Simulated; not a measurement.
# V_F (0) in a 54-atom cell of LiF (Fm-3m), part 2 of 2

One charge state (0) of a vacancy in LiF (Fm-3m), run in a cell of 54 host atoms with 1 F taken out.

Plane-wave PAW DFT, PBEsol; relaxation and single points of a defect supercell.

So far: Starting point; Relaxing the atoms, PBEsol.

## (3) Single point on the relaxed structure

Level of this step: plane-wave PAW DFT, PBEsol; single point of a neutral defect supercell on the structure relaxed with PBEsol; PAW set soft_1.

Defect states can disperse in a cell of this size, so the energy is taken again at a 2×2×2 shifted mesh, on the relaxed structure. This run also reports how far each state near the gap is spread, and the spin density at the nuclei.

The sampling is now a 2×2×2 shifted mesh.

q0_M1.point/input.yaml

```yaml
crystal:
  checkpoint: "../q0_M1.relax.run"
  host: checkpoint
basis:
  ecutwfc: 420
  xc_grid: 2
hamiltonian:
  xc: pbesol
  pseudopotentials: { kind: paw, paw: { folder: soft_1 }, xc_functional: pbe }
kpoints:
  mp_grid: { grid: [2, 2, 2], shift: [0.5, 0.5, 0.5] }
magnetization:
  spin_polarized: true
  initial_magnetization: 1
  spin_locking: { lock_magnetization: hard }
scf:
  occupations: { method: fermi_dirac, width: 0.01 }
  max_iter: 80
output:
  forces: true
  eigenvalues: true
  charged_corrections:
    epsilon: 2.09
    static_epsilon: 9.46
    defect_position: [0.5, 0.5, 0.5]
  eigenstates: { localisation: true }
  populations: true
  efg: {}
  band_densities: [{ bands: [v1, v1] }, { bands: [c1, c1] }]
  write_density: true
  write_potential: true
  volumetric_format: npy
checkpoint:
  read: "../q0_M1.relax.run"
  write: "../q0_M1.point.run"
  compress: false
  write_wavefunctions: false
  write_every: 100000
```

Command:

```bash
$ dft run input.yaml --threads 4 --pin off --max-ram 7536MiB --backend cpu --events-out ev --progress --plain --runs-dir out
```

Numbers of over 12 decimals in the logs are rounded to 6 here.

What it wrote:

```text
[...]
crystal.checkpoint: the structure is that of <dir>, a `relax` run, at its step 4: its result, under pbesol at a charge of 0 e; 53 atoms read, 0 with a starting moment; crystal.structure_sha256 for this input is
[...]
Crystal: 53 atoms, lattice volume = 434.138 Å³
Basis set: ecut = 420 eV, 8441 PW (Γ), exchange–correlation on 120×120×120 points (8 copies of the dense FFT grid, shifted against one another)
Bands: 185, of which v1, the nominal top of the filled ones, is band 132 counted from 1 (131 counted from 0)
Symmetry: 1 space group operations
[...]
k-points: 4 of 8 (time reversal used)
[...]
Starting moments: Σ|m| = 1 μB on 53 of 53 sites; this step starts from the density that it was given
[...]
SCF iter   8: F=-26372.501702 eV  HF=-26372.501702 eV  |F-HF|=2.00e-10  |Δ(HF+E_count)|=   2.47e-9  Δρ=1.75e-7 (↑1.57e-7 ↓1.75e-7)  dr2=2.89e-10  dr2_m=4.05e-12  M=1.000 μB ∫|m|=1.010 μB  ethr=1.55e-12  ⟨swp⟩=5.6  Hψ=5629  notcnv=0
SCF 1 converged in 8 iterations: F = -26372.501702 eV  dr2 = 2.89e-10
[...]
SCF converged after 8 iterations
Stability checked in part: among states of this total moment the steps that led to this state did not find it unstable. No probe was made; neither looks for a lower state of another moment (fixed_total_moment; see scf.lower_state_search)
Magnetization: 1.0000 μB (132.0000 up, 131.0000 down)
Absolute magnetization: 1.0095 μB (∫|ρ↑−ρ↓|, with the PAW one-centre terms)
[...]
Per-site moments (μB) at R_I (Å): [(2.0401238550382576e-5, 0.824813), (0.000167166, 0.825618), (0.000302344, 0.822921), [... 50 left out ...]
Free energy (F): -26372.501702 eV
[...]
Internal energy: -26372.501702 eV  (E = F + TS)
E sigma→0 (E₀):  -26372.501702 eV
Fermi energy:    7.675691 (↑ 8.561319, ↓ 4.636482) eV
[...]
--- Forces (eV/Å), atoms counted from 1 ---
  atom   1  Li    -0.00371936    -0.00084320    -0.00201860
  atom   2  F     -0.00493853    -0.00311517     0.00571406
  [... 7 atoms left out ...]
  atom  10  F      0.00135221    -0.00683252    -0.01161761
  [... 1 atom left out ...]
  atom  12  F      0.01280086    -0.00041539    -0.01051518
  [... 15 atoms left out ...]
  atom  28  Li     0.00294957    -0.00370675     0.01663175
  atom  29  F      0.00583529     0.00632360    -0.00963553
  [... 2 atoms left out ...]
  atom  32  Li     0.00346814     0.02127360     0.00333393
  atom  33  F      0.00877333    -0.00357999     0.00762104
  atom  34  Li    -0.01925118     0.00050537    -0.00205164
  [... 9 atoms left out ...]
  atom  44  Li     0.01209634    -0.00123987     0.00275808
  [... 1 atom left out ...]
  atom  46  Li     0.00400366    -0.01528188     0.00093106
  [... 3 atoms left out ...]
  atom  50  Li     0.00786319    -0.00237520    -0.01557321
  [... 3 atoms left out ...]
  max |Σ_I F_I| component: 1.39e-7 eV/Å
--- PAW observables at the nuclei: V_zz in 10²¹ V/m², potentials from the cell's mean, atoms counted from 1 ---
  [... 18 lines on atoms farther from the defect left out ...]
  atom  10  F  V_zz =    -0.091898   η = 0.4487   by run symmetry: allowed
            electrostatic potential = -734.534962 V   contact ρ = 3115.056415 e/Å³   contact ρ_s (e/Å³): all electrons +0.209471, valence +0.230505
  [... 2 lines on atoms farther from the defect left out ...]
  atom  12  F  V_zz =    -0.089694   η = 0.5122   by run symmetry: allowed
[...]
atom  28  Li V_zz =    -0.014488   η = 0.0321   by run symmetry: allowed
[...]
atom  29  F  V_zz =    -0.092455   η = 0.2715   by run symmetry: allowed
[...]
atom  32  Li V_zz =    -0.014902   η = 0.0338   by run symmetry: allowed
[...]
atom  33  F  V_zz =    -0.090720   η = 0.4626   by run symmetry: allowed
[...]
atom  34  Li V_zz =    -0.014439   η = 0.0674   by run symmetry: allowed
[...]
atom  44  Li V_zz =    -0.015810   η = 0.1266   by run symmetry: allowed
[...]
atom  46  Li V_zz =    -0.015164   η = 0.0823   by run symmetry: allowed
[...]
atom  50  Li V_zz =    -0.014953   η = 0.1172   by run symmetry: allowed
[...]
--- Band table (eV; the first three rows and the last of 8) ---
[...]
[... further k-points left out ...]
--- Löwdin populations: 53 sites ---
  site symbol       q [e]    m [muB]
     0     Li      2.2207     0.0007
     1      F      7.7199     0.0004
  [... 7 atoms left out ...]
     9      F      7.7226     0.0092
  [... 1 atom left out ...]
    11      F      7.7226     0.0092
  [... 15 atoms left out ...]
    27     Li      2.2958     0.1012
    28      F      7.7226     0.0091
  [... 2 atoms left out ...]
    31     Li      2.2956     0.1009
    32      F      7.7226     0.0092
    33     Li      2.2958     0.1012
  [... 9 atoms left out ...]
    43     Li      2.2962     0.1017
  [... 1 atom left out ...]
    45     Li      2.2960     0.1014
  [... 3 atoms left out ...]
    49     Li      2.2960     0.1014
  [... 3 atoms left out ...]
  spilling = 0.006784 (of n_electrons = 263.000000)
--- Band densities, each state counted as filled ---
  window                                       electrons  max residual (eV)  cut levels
  bands: [v1, v1]                    1.000000 + 1.000000             1.1e-4           0
  bands: [c1, c1]                    1.000000 + 1.000000             2.1e-4           0
```

The job ended after 70 s (4 threads of Arm Neoverse V1, shared host; peak memory 1.9 GiB; 4.5 min of CPU time).

Reading the cycles: dr2 is the Hartree energy of the density residual (eV), the measure of convergence; HF is the Harris–Foulkes estimate of the energy, which meets the free energy F at convergence.

Under PBEsol at a 2×2×2 shifted mesh the largest force component on this structure is 0.02 eV/Å.

States next to the filling edge at the first k-point, on the run's own zero (eigenstates.tsv). The participation number counts the atoms that a state is spread over, of 53; bands count from 0.

| spin | band | energy (eV) | occupation | participation | largest share on | share |
| --- | --- | --- | --- | --- | --- | --- |
| down | 125 | 0.621 | 1.00 | 17.8 | F20 | 0.11 |
| down | 126 | 0.643 | 1.00 | 23.9 | F12 | 0.06 |
| down | 127 | 0.669 | 1.00 | 22.7 | F53 | 0.07 |
| down | 128 | 0.669 | 1.00 | 22.6 | F2 | 0.07 |
| down | 129 | 0.759 | 1.00 | 26.3 | F8 | 0.05 |
| down | 130 | 0.759 | 1.00 | 26.1 | F20 | 0.05 |
| down | 131 | 8.501 | 0.00 | 11.9 | Li44 | 0.12 |
| down | 132 | 10.366 | 0.00 | 48.3 | Li1 | 0.03 |
| down | 133 | 11.117 | 0.00 | 50.6 | F10 | 0.02 |
| down | 134 | 11.482 | 0.00 | 42.9 | F31 | 0.05 |
| down | 135 | 11.483 | 0.00 | 42.9 | Li44 | 0.04 |
| up | 126 | 0.634 | 1.00 | 24.4 | F12 | 0.06 |
| up | 127 | 0.662 | 1.00 | 23.1 | F53 | 0.07 |
| up | 128 | 0.662 | 1.00 | 23.0 | F2 | 0.07 |
| up | 129 | 0.755 | 1.00 | 25.9 | F8 | 0.05 |
| up | 130 | 0.755 | 1.00 | 25.8 | F20 | 0.05 |
| up | 131 | 6.736 | 1.00 | 9.8 | Li44 | 0.13 |
| up | 132 | 10.272 | 0.00 | 50.0 | Li1 | 0.03 |
| up | 133 | 10.950 | 0.00 | 41.8 | Li46 | 0.04 |
| up | 134 | 11.232 | 0.00 | 28.5 | Li32 | 0.07 |
| up | 135 | 11.235 | 0.00 | 28.6 | Li44 | 0.08 |
| up | 136 | 11.517 | 0.00 | 49.2 | F2 | 0.03 |

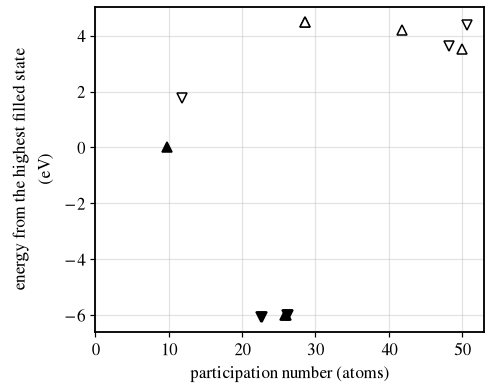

States next to the filling edge at the first k-point: energy against spread. Filled marks are occupied, open marks empty; triangles up and down are the spins.

Under PBEsol at the first k-point of a 2×2×2 shifted mesh, the highest filled state is spin up, spread over 10 of 53 atoms, and the lowest empty one, 1.76 eV above it, is spin down, spread over 12 of 53 atoms.

Valence electrons by atom (Löwdin), nearest atoms first, with the excess over far atoms of the same element, which can also hold differences between inequivalent host sites (the log counts sites from 0):

| atom | distance from the centre (Å) | electrons | excess |
| --- | --- | --- | --- |
| Li34 | 2.04 | 2.296 | 0.073 |
| Li28 | 2.05 | 2.296 | 0.073 |
| Li46 | 2.05 | 2.296 | 0.074 |
| Li44 | 2.05 | 2.296 | 0.074 |
| Li50 | 2.05 | 2.296 | 0.074 |
| Li32 | 2.05 | 2.296 | 0.073 |
| F12 | 2.84 | 7.723 | 0.002 |
| F33 | 2.84 | 7.723 | 0.002 |

The atoms' spheres hold 0.19 of the 1 μB, none over 0.02 μB.

Isotropic hyperfine couplings from the contact spin densities (Fermi contact term with core polarisation, no dipolar part), the largest:

| atom | isotope | distance from the centre (Å) | contact spin density (e/Å³) | A (MHz) |
| --- | --- | --- | --- | --- |
| F33 | 19F | 2.84 | 0.211 | 131.2 |
| F26 | 19F | 2.84 | 0.210 | 131.1 |
| F10 | 19F | 2.84 | 0.209 | 130.6 |
| F29 | 19F | 2.84 | 0.209 | 130.6 |
| F39 | 19F | 2.84 | 0.209 | 130.5 |
| F45 | 19F | 2.84 | 0.209 | 130.2 |
| F22 | 19F | 2.84 | 0.209 | 130.1 |
| F31 | 19F | 2.84 | 0.208 | 129.9 |
| F12 | 19F | 2.84 | 0.208 | 129.9 |
| F24 | 19F | 2.84 | 0.208 | 129.8 |

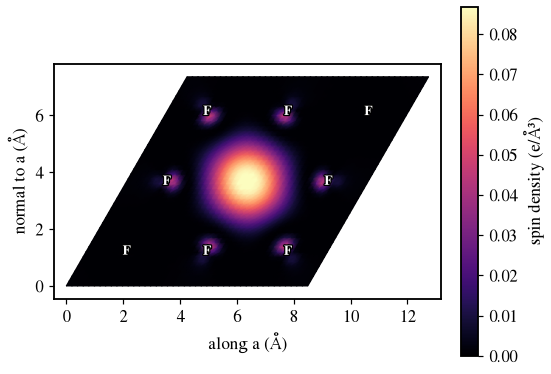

Spin density in the ac plane at fractional y = 0.500, through the centre, with atoms of F within 0.45 Å of it.

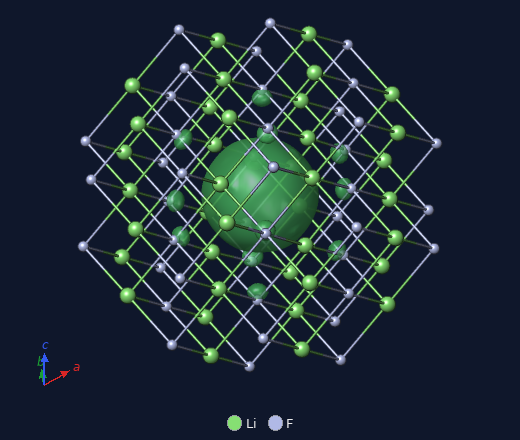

Surface of spin density = 0.02 e/Å³, which holds about 70 % of the integral of its size. Atoms within 5.5 Å of the centre are drawn.

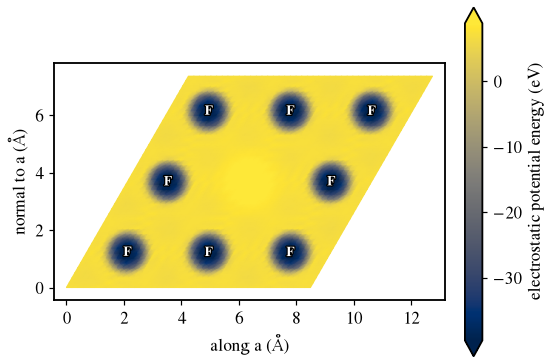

Electrostatic potential energy in the ac plane at fractional y = 0.500, through the centre, with atoms of F within 0.45 Å of it. With pseudopotentials it is smooth inside the atoms' cores, unlike the true potential.

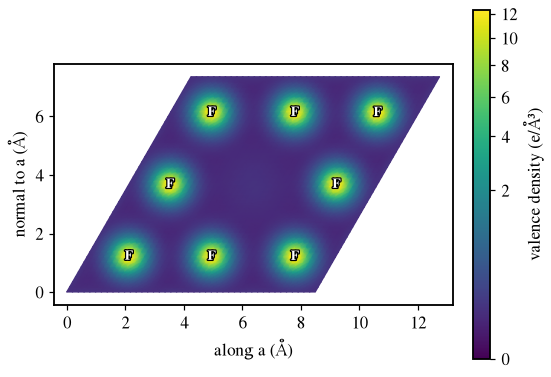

Valence density in the ac plane at fractional y = 0.500, through the centre, with atoms of F within 0.45 Å of it. It is the smooth field of the valence electrons, not physical close to the nuclei. The colour scale is stretched toward low values.

From the caveats of place-levels on the PBEsol run of this state at a 2×2×2 shifted mesh, each cut to its opening words:

- charge 0 (1 μB): its alignment with the host at atomic sites is doubtful: the cell is too small to show whether the defect's potential has decayed: take a larger one

## (4) What came out

| Property | Result |
| --- | --- |
| charge | 0 |
| total moment | 1.00 μB, locked in the input |
| energy gained in the first finished relaxation of this state as set up | 0.36 eV, from the randomly displaced start |
| largest displacement from the ideal sites | 0.05 Å |
| atoms nearest to the centre | Li 2.04, Li 2.05, Li 2.05, Li 2.05, Li 2.05, Li 2.05 Å |
| highest filled state at the first k-point | spin up, spread over 10 of 53 atoms |
| lowest empty state at the first k-point | 1.76 eV above it, spin down, spread over 12 of 53 atoms |
| largest contact hyperfine coupling | 131 MHz (19F, F33) |

**Reading.** At charge 0 the cell relaxes by 0.36 eV from its start (a figure that depends in part on that start) in its first finished relaxation; after the last one (PBEsol) atoms stand up to 0.05 Å from the ideal sites; at the first k-point the highest filled state is spread over 10 of 53 atoms and the lowest empty one lies 1.76 eV above it. place-levels (PBEsol) holds charge 0 at 1 μB, and puts (+1/0) at 6.04 eV and (0/−1) at 7.51 eV above the valence top, with a gap of 9.06 eV. The energy fell by 0.357 eV from the randomly displaced start; against the sites as typed, Li32 ends farthest off, by 0.05 Å, once the mean shift is taken out. Keep in mind: the images are only 8.5 Å apart; PBEsol makes the gap too small and tends to spread out bound carriers.

[Logs are printed without paths, hosts, clocks, repeated set-up lines and the standing remarks that a program may print on its own settings, such as how far it seeks lower states.]

[Hosts, paths, dates, database ids (printed as entryN), source tags and the programs' standing remarks are cut or masked in the printed files.]

[A defect's name tells the site on which it was built; relaxed atoms can leave that site.]

[For some hosts the program warned that the k-mesh of the response run may be too coarse for force constants and the static dielectric constant; such warnings are not shown here.]
